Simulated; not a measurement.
Single-point calculation of SnSb

The run: single-point calculation of SnSb (2 atoms in the cell). Method and program: DFT, PBE, plane waves, PAW, no spin polarisation.

The structure derives from an entry of the Crystallography Open Database. Figures and captions count atoms from 1; the log counts them from 0 in places.

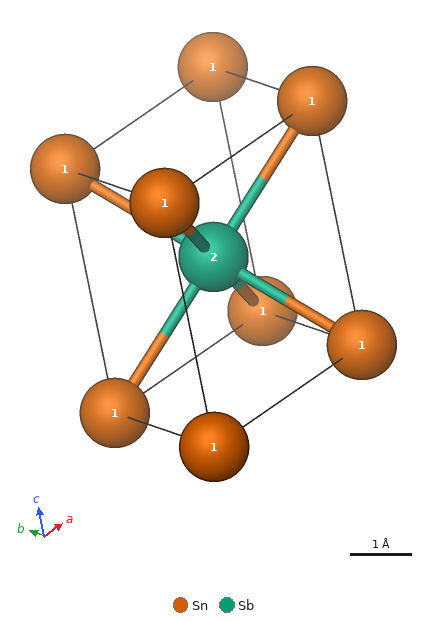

*The structure (ball-and-stick view of the reduced cell, seen slightly off an axis; atoms are numbered from 1 in the order of the input). An atom can appear more than once, as a periodic image.*

Near neighbours in the periodic cell (some may lie outside the picture): Sn has 6 Sb at 3.06 Å; Sb has 6 Sn at 3.06 Å.

Input
```yaml
crystal:
  lattice:
    - [2.15341369367, 1.243273975717, 3.573747192]
    - [-2.15341369367, 1.243273975717, 3.573747192]
    - [0.0, -2.486547951434, 3.573747192]
  atoms:
    - { symbol: Sn, position: [0.0, 0.0, 0.0] }
    - { symbol: Sb, position: [0.5, 0.5, 0.5] }
basis:
  ecutwfc: 420
  ecutrho_ratio: 4
kpoints:
  mp_grid: { grid: [6, 6, 6] }
hamiltonian:
  xc: pbe
scf:
  occupations: { method: gaussian, width: 0.05 }
  convergence: { dr2_threshold: 1.0e-11 }
output:
  forces: true
  stress: true
  write_density: true
  write_potential: true
  elf: true
  volumetric_format: npy
```

Run as:
```bash
dft run input.yaml --threads 4 --pin off --max-ram 8192MiB --backend cpu --events-out ev --progress --plain --runs-dir out
```

Output
```
Engine: dft, aarch64-unknown-linux-gnu
Pseudopotentials: kind: paw
Pseudopotential: Sn, paw, valence charge 14, recommended cutoff 420 eV (normal), Sn.paw
Pseudopotential: Sb, paw, valence charge 15, recommended cutoff 420 eV (normal), Sb.paw
Functional definition: PBE
  parameter kappa = 0.804
  parameter beta = 0.06672455060314922
  exchange = pbe_x(kappa = kappa, mu = beta*pi^2/3)
  correlation = pbe_c(beta = beta)
Crystal: 2 atoms, lattice volume = 57.408 Å³
Basis set: ecut = 420 eV, 1115 PW (Γ), exchange–correlation on 60×60×60 points (8 copies of the dense FFT grid, shifted against one another)
Bands: 19, of which v1, the nominal top of the filled ones, is band 15 counted from 1 (14 counted from 0)
Symmetry: 12 space group operations
Space group: R-3m (ITA 166), of the structure as read, at distance tolerance 3.9e-5 Å
k-points: 32 of 216
Non-local potential: Sn, projectors of the file, l = 0: 2, l = 1: 2, l = 2: 2, l = 3: 2
Non-local potential: Sb, projectors of the file, l = 0: 2, l = 1: 2, l = 2: 2, l = 3: 2
PAW form: soft (Blöchl's): semilocal exchange-correlation on the pseudo side does not see the compensation charge
PAW one-centre angular grid: Sn, 590 points (default); XC on 64 Gauss nodes
PAW one-centre angular grid: Sb, 590 points (default); XC on 64 Gauss nodes
Initial density: superposition of atomic densities (neutral atoms: chi_scale 0, normalization atom), corrected by the library's trained network
Initial wavefunctions: pseudopotential atomic-orbital guess
Functional: x = pbe(κ = 0.804, μ = 0.2195149727645171), c = pbe(β = 0.06672455060314922)
SCF iter   1: F=—  HF=-12508.685043 eV  |F-HF|=—  |Δ(HF+E_count)|=         —  Δρ=1.20e-3  dr2=1.03e-3  ethr=1.77e-3  ⟨swp⟩=6.5  Hψ=3227  notcnv=0
preconditioner: auto → Kerker (q_TF=auto, 2.435 Å⁻¹)  [metal: Δε(μ)=0.007 eV  Ē_g=17.662 eV  σ=0.050 eV  W_gap=0.08  n_scr=14 (ndim 8)  ℏωp=21.4 eV  f_vac=0.000  D(μ)=1.90/eV (n_scr^D=14)]
SCF iter   2: F=—  HF=-12508.683790 eV  |F-HF|=—  |Δ(HF+E_count)|=   1.25e-3  Δρ=7.32e-4  dr2=5.70e-4  ethr=3.56e-6  ⟨swp⟩=2.2  Hψ=1339  notcnv=0
SCF iter   3: F=—  HF=-12508.683686 eV  |F-HF|=—  |Δ(HF+E_count)|=   1.04e-4  Δρ=3.30e-4  dr2=6.59e-5  ethr=1.97e-6  ⟨swp⟩=2.2  Hψ=1051  notcnv=0
SCF iter   4: F=—  HF=-12508.683675 eV  |F-HF|=—  |Δ(HF+E_count)|=   1.07e-5  Δρ=1.73e-4  dr2=1.05e-5  ethr=2.27e-7  ⟨swp⟩=2.0  Hψ=722  notcnv=0
SCF iter   5: F=—  HF=-12508.683667 eV  |F-HF|=—  |Δ(HF+E_count)|=   8.62e-6  Δρ=2.72e-5  dr2=6.60e-7  ethr=3.61e-8  ⟨swp⟩=2.0  Hψ=1052  notcnv=0
SCF iter   6: F=—  HF=-12508.683668 eV  |F-HF|=—  |Δ(HF+E_count)|=   1.18e-6  Δρ=1.82e-5  dr2=1.33e-7  ethr=2.28e-9  ⟨swp⟩=2.0  Hψ=1032  notcnv=0
SCF iter   7: F=—  HF=-12508.683668 eV  |F-HF|=—  |Δ(HF+E_count)|=   2.06e-8  Δρ=8.33e-6  dr2=2.73e-8  ethr=4.59e-10  ⟨swp⟩=2.2  Hψ=926  notcnv=0
SCF iter   8: F=—  HF=-12508.683668 eV  |F-HF|=—  |Δ(HF+E_count)|=   1.10e-8  Δρ=2.54e-6  dr2=2.57e-9  ethr=9.40e-11  ⟨swp⟩=2.0  Hψ=1052  notcnv=0
SCF iter   9: F=—  HF=-12508.683668 eV  |F-HF|=—  |Δ(HF+E_count)|=   1.16e-9  Δρ=2.95e-7  dr2=4.04e-11  ethr=8.86e-12  ⟨swp⟩=2.0  Hψ=1053  notcnv=0
SCF iter  10: F=-12508.683668 eV  HF=-12508.683668 eV  |F-HF|=3.64e-12  |Δ(HF+E_count)|=  2.18e-11  Δρ=2.19e-8  dr2=2.90e-13  ethr=1.00e-12  ⟨swp⟩=7.6  Hψ=2959  notcnv=0
SCF 1 converged in 10 iterations: F = -12508.683668 eV  dr2 = 2.90e-13
  greatest PAW one-centre occupation: 0.996 electrons in one spin orbital (limit 2), on the Sb atom at site 1 (counted from 0), in its partial waves of l = 2
```

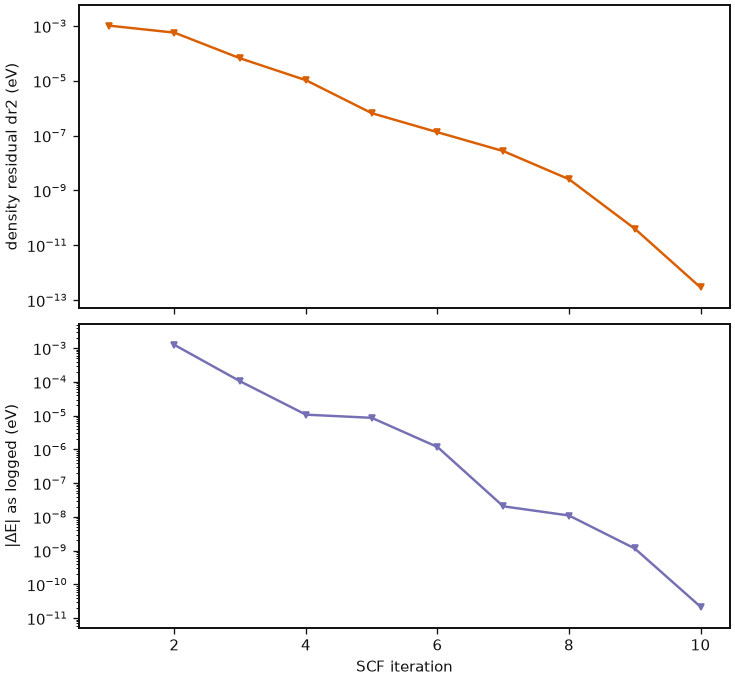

*Convergence of the self-consistent field: density residual dr2 and size of the energy change against the SCF iteration.*

The residual falls at every step.

```
SCF converged after 10 iterations
Free energy (F): -12508.683668 eV
Harris-Foulkes:  -12508.683668 eV  (|F-HF|=3.64e-12)
Internal energy: -12508.681281 eV  (E = F + TS)
E sigma→0 (E₀):  -12508.682474 eV
Entropy (-TS):   -0.002387 eV (-1.194 meV/atom)
Fermi energy:    9.957230 eV
--- Per-component energies (eV) ---
  E_band       = -252.181634
  E_kinetic    = 393.668013
  E_local      = -2450.384323  (includes V_loc(G=0)·N_el)
  E_nonlocal   = 330.228542
  E_hartree    = 1258.528943
  E_xc         = -521.064455
  E_vxc        = -192.406387  (∫ρ·V_xc dr)
  E_paw        = -8712.030124  (= ΣΔE_a)
  E_vpaw       = -850.345383  (= ΣTr[D̂ρ^β])
  E_aug_tail   = -0.000002  (compensation charges beyond the density's cutoff)
  E_ewald      = -2807.627876
  E_smearing   = -0.002387  (= −TS)
  E_closure    = 0.000000  (closes the sum)
  Σ components = -12508.683668   (vs F -12508.683668, Δ=0.00e0)
--- Forces (eV/Å), atoms counted from 1 ---
  atom   1  Sn     0.00000000    -0.00000000    -0.00000000
  atom   2  Sb     0.00000000     0.00000000    -0.00000000
  max |Σ_I F_I| component: 4.21e-29 eV/Å
--- Stress (GPa, compression-positive) ---
        1.725683      -0.000000      -0.000000
       -0.000000       1.725683       0.000000
       -0.000000       0.000000       1.523821
  P = ⅓ Tr σ = 1.6584 GPa (16.584 kbar)
--- Band table (eV; the first three rows and the last of 32) ---
  k-point 0: bands = ["-18.7084", "-18.7084", "-18.6973", "-18.6973", "-18.6959", "-11.2961", "-11.2961", "-11.2865", "-11.2865", "-11.2855", "-1.6250", "7.7393", "9.1989", "9.3933", "9.3933", "14.6877", "14.6877", "14.7509", "15.4142"]
  k-point 1: bands = ["-18.7078", "-18.7076", "-18.6968", "-18.6965", "-18.6951", "-11.2994", "-11.2987", "-11.2862", "-11.2848", "-11.2836", "-1.3104", "5.9586", "9.2775", "9.4311", "10.4475", "13.4585", "13.4654", "13.7352", "15.5056"]
  k-point 2: bands = ["-18.7069", "-18.7063", "-18.6960", "-18.6947", "-18.6932", "-11.3064", "-11.3052", "-11.2859", "-11.2803", "-11.2791", "-0.4000", "3.5941", "9.5351", "9.6460", "11.0438", "11.8261", "11.8664", "12.4364", "17.0179"]
  k-point 31: bands = ["-18.7064", "-18.7064", "-18.6942", "-18.6936", "-18.6936", "-11.3096", "-11.3096", "-11.2843", "-11.2783", "-11.2783", "0.5302", "2.0052", "10.0094", "10.0094", "11.1248", "11.1248", "11.5043", "11.8688", "19.4562"]
```

File rho_z.tsv
```
# z_ang	rho[e/angstrom^3]
# format = dft-planar-average/11
# lattice	2.153413694	1.243273976	3.573747192
# lattice	-2.153413694	1.243273976	3.573747192
# lattice	0.000000000	-2.486547951	3.573747192
# sites	2
# site	50	0.000000000	0.000000000	0.000000000
# site	51	0.000000000	0.000000000	5.360620788
0.000000	8.306683e-1
0.145123	7.896815e-1
0.290246	6.825634e-1
0.435369	5.467500e-1
0.580492	4.199688e-1
0.725614	3.246399e-1
0.870737	2.659180e-1
1.015860	2.388573e-1
1.160983	2.372021e-1
1.306106	2.601567e-1
1.451229	3.155750e-1
1.596352	4.161743e-1
1.741475	5.655863e-1
1.886598	7.403867e-1
2.031721	8.865494e-1
2.176843	9.441013e-1
2.321966	8.865494e-1
2.467089	7.403867e-1
2.612212	5.655863e-1
2.757335	4.161743e-1
2.902458	3.155750e-1
3.047581	2.601567e-1
3.192704	2.372021e-1
3.337827	2.388573e-1
3.482950	2.659180e-1
3.628072	3.246399e-1
3.773195	4.199688e-1
3.918318	5.467500e-1
4.063441	6.825634e-1
4.208564	7.896815e-1
```

File v_z.tsv
```
# z_ang	v_es[eV]	v_tot[eV]
# format = dft-planar-average/11
# xc	pbe
# density_cutoff_ev	1680
# datasets	Sn=:simpson_from_first_knot:soft	Sb=:simpson_from_first_knot:soft
# lattice	2.153413694	1.243273976	3.573747192
# lattice	-2.153413694	1.243273976	3.573747192
# lattice	0.000000000	-2.486547951	3.573747192
# sites	2
# site	50	0.000000000	0.000000000	0.000000000
# site	51	0.000000000	0.000000000	5.360620788
0.000000	9.809029e0	-1.259769e0
0.145123	9.625922e0	-1.363665e0
0.290246	9.136096e0	-1.629889e0
0.435369	8.495845e0	-1.943290e0
0.580492	7.897990e0	-2.171117e0
0.725614	7.487861e0	-2.235255e0
0.870737	7.282916e0	-2.183331e0
1.015860	7.200249e0	-2.140328e0
1.160983	7.121702e0	-2.223356e0
1.306106	6.937063e0	-2.513980e0
1.451229	6.621265e0	-3.007004e0
1.596352	6.272203e0	-3.569523e0
1.741475	5.979046e0	-4.068334e0
1.886598	5.764213e0	-4.444847e0
2.031721	5.635368e0	-4.673840e0
2.176843	5.592198e0	-4.750622e0
2.321966	5.635368e0	-4.673840e0
2.467089	5.764213e0	-4.444847e0
2.612212	5.979046e0	-4.068334e0
2.757335	6.272203e0	-3.569523e0
2.902458	6.621265e0	-3.007004e0
3.047581	6.937063e0	-2.513980e0
3.192704	7.121702e0	-2.223356e0
3.337827	7.200249e0	-2.140328e0
3.482950	7.282916e0	-2.183331e0
3.628072	7.487861e0	-2.235255e0
3.773195	7.897990e0	-2.171117e0
3.918318	8.495845e0	-1.943290e0
4.063441	9.136096e0	-1.629889e0
4.208564	9.625922e0	-1.363665e0
```

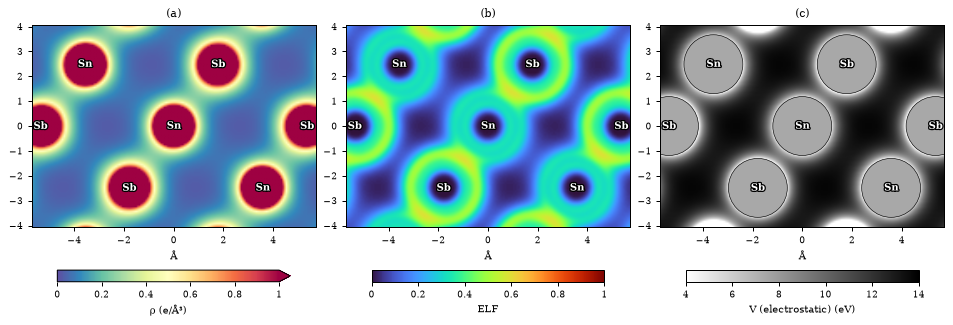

*(a) valence charge density (pseudo); (b) electron localisation function; (c) electrostatic potential energy of an electron on the (110) plane of the conventional cell. Grey discs, where drawn, cover atomic cores.*

Atoms in the plane: Sn and Sb. Sn–Sb (3.06 Å): the density is about 0.25 e/Å³ at the midpoint; the ELF is about 0.55 at the midpoint, as expected for nearly free electrons, as in a simple metal. Away from the nuclei the density in this plane falls to 0.03 e/Å³ at its lowest. Outside the cores the potential energy rises away from the atoms and is highest about 2.6 Å from the nearest atoms; outside the discs it spans about 10 eV, and its zero is arbitrary. Core electrons are frozen (PAW), so the fields are smoothed inside the atomic spheres.

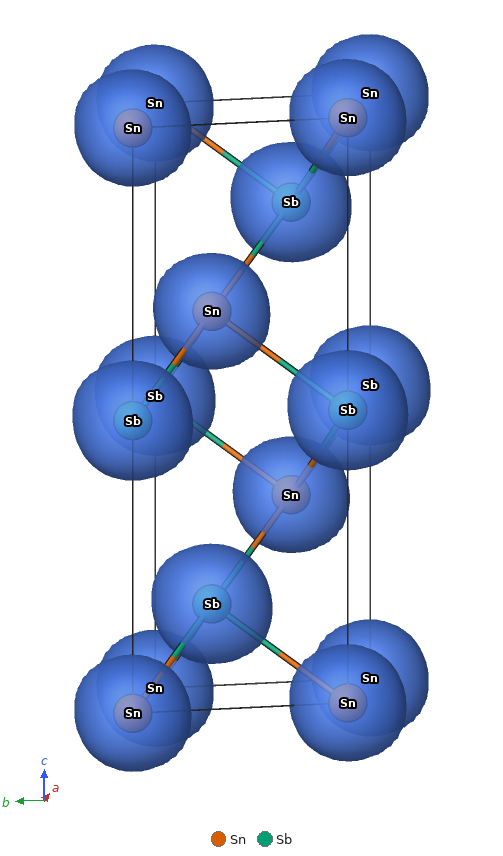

*Isosurface of the valence electron density at 0.4 e/Å³ (blue), seen at an oblique angle. Sticks mark near contacts. The outline is the cell set on symmetry axes.*

At this value the density breaks into separate islands; it holds about 75 % of the electrons treated as valence (semicore included). It is pinched off along the Sn–Sb (3.06 Å) contacts. On the grid the lowest density along these lines, outside the cores, is 0.25 e/Å³ (Sn–Sb, 3.06 Å).

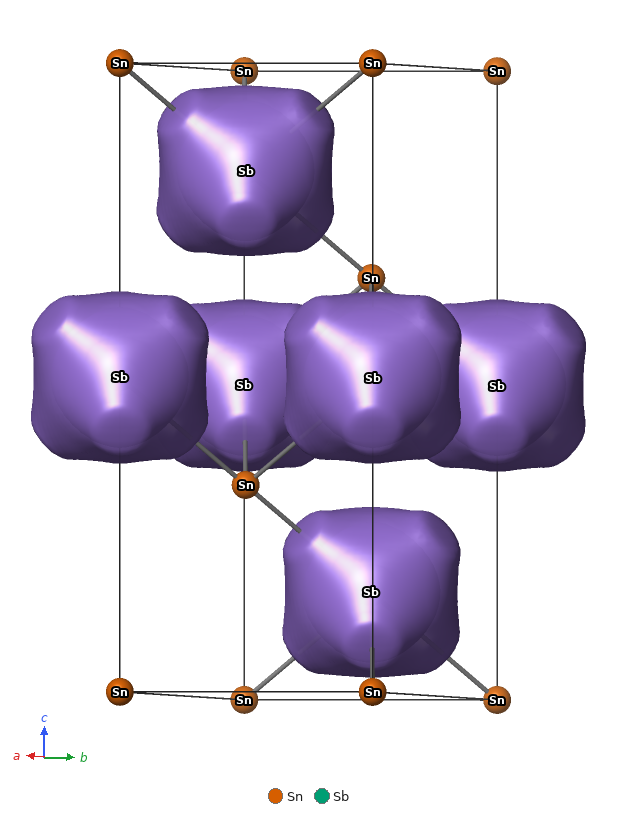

*Isosurface of the ELF at 0.45 (purple), seen at an oblique angle. Only the valence region is drawn (cores and ρ < 0.01 e/Å³ removed). Sticks mark near contacts. The outline is the cell set on symmetry axes.*

Values along the shortest contacts: Sn–Sb (3.06 Å): the ELF is about 0.55 at the midpoint, as expected for metallic bonding.

Results in brief

- outcome: converged
- space group (tolerance 0.01 Å): R-3m (166)
- electrons treated: 29
- free energy: −12508.6837 eV
- Fermi energy: 9.957 eV
- pressure: 1.66 GPa
- largest force (length of the vector): under 0.001 eV/Å
- hardware: 4 threads of Arm Neoverse V2, 24 GiB of memory available, shared host
- wall time: 0.88 s (CPU time 2.9 s)
- peak memory: 0.2 GiB

Settings chosen away from the usual ones: magnetization = null, scf.convergence.dr2_threshold = 1e-11.
